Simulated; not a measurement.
Single-point calculation of CH2AlSi (charge −1)

System: CH2AlSi, charge −1.
Method: RKS r2SCAN-D4/def2-TZVPPD.

The geometry comes from this level: PBE0-D4/def2-TZVPD.

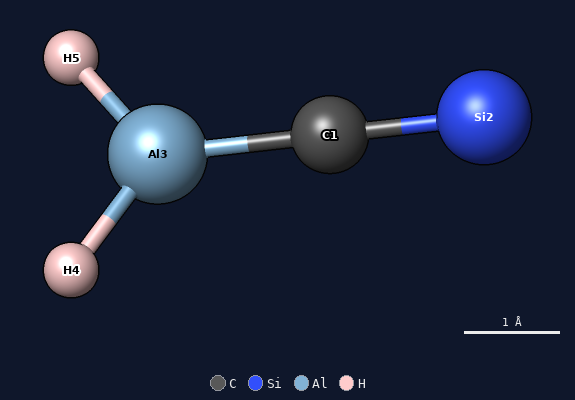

Figure 1. The structure (ball-and-stick view, seen at a tilt; atoms are numbered from 1 in the order of the input). Sticks mark near contacts. Bond lengths as drawn: Al–C 1.85 Å, Al–H 1.62 Å and C–Si 1.66 Å.

### Summary

| quantity | value |
| --- | --- |
| outcome | converged |
| total energy | −15541.4493 eV |
| mean-field energy | −15541.4189 eV |
| dispersion energy | −0.0304 eV |
| SCF solution under orbital rotations | stable |
| hardware | 2 threads of Arm Neoverse V1, 23 GiB of memory available, shared host |
| wall time | 3.5 s (CPU time 6.5 s) |
| peak memory | 0.19 GiB |

### Input file
```yaml
crystal:
  periodic: [false, false, false]
  atoms:
    - {symbol: C, position_ang: [0.324129, -0.870641, 0.680985]}
    - {symbol: Si, position_ang: [0.791705, -2.125008, 1.660704]}
    - {symbol: Al, position_ang: [-0.197410, 0.529877, -0.414109]}
    - {symbol: H, position_ang: [-1.454233, 0.492066, -1.437343]}
    - {symbol: H, position_ang: [0.535810, 1.973704, -0.490240]}
basis:
  gaussian: {orbitals: "def2-TZVPPD.json"}
total_charge: -1
hamiltonian: {xc: r2scan, dispersion: d4}
```

Launch command:
```bash
dft run in.yaml --threads 2 --pin off --events-out ev --progress --plain --max-ram 4352MiB
```

### Output
```
Functional definition: r2SCAN
  name "r2SCAN"
  cite "Furness, Kaplan, Ning, Perdew & Sun, J. Phys. Chem. Lett. 11, 8208 (2020) doi:10.1021/acs.jpclett.0c02405"
  cite "Furness, Kaplan, Ning, Perdew & Sun, J. Phys. Chem. Lett. 11, 9248 (2020) doi:10.1021/acs.jpclett.0c03077"
  parent r2scan
  parameter k0 = 0.174
  parameter k1 = 0.065
  parameter a1 = 4.9479
  exchange = r2scan_x(k0 = k0, k1 = k1, a1 = a1)
  correlation = r2scan_c
898 factors; their error is unknown
mean field evaluation 1: about -15534.5294 eV, gradient 5.1e1 eV
mean field evaluation 2: about -15481.6968 eV, gradient 1.1e2 eV
mean field evaluation 4: about -15540.1964 eV, gradient 1.8e1 eV
mean field evaluation 8: about -15541.4327 eV, gradient 2.6e-1 eV
mean field evaluation 16: about -15541.4189 eV, gradient 8.9e-5 eV
mean field -15541.41889993 eV, -571.1366102202 hartree, gradient 4.1e-5 eV, S^2 0.000000; 0 other end points of the search recorded, 0 dependent functions left out
reference -15541.41891572 eV, -571.1366108006 hartree; 18, 18 occupied and 149, 149 virtual orbitals, 898 factors
Total energy: -15541.44933230 eV, -571.1377285892 hartree
```
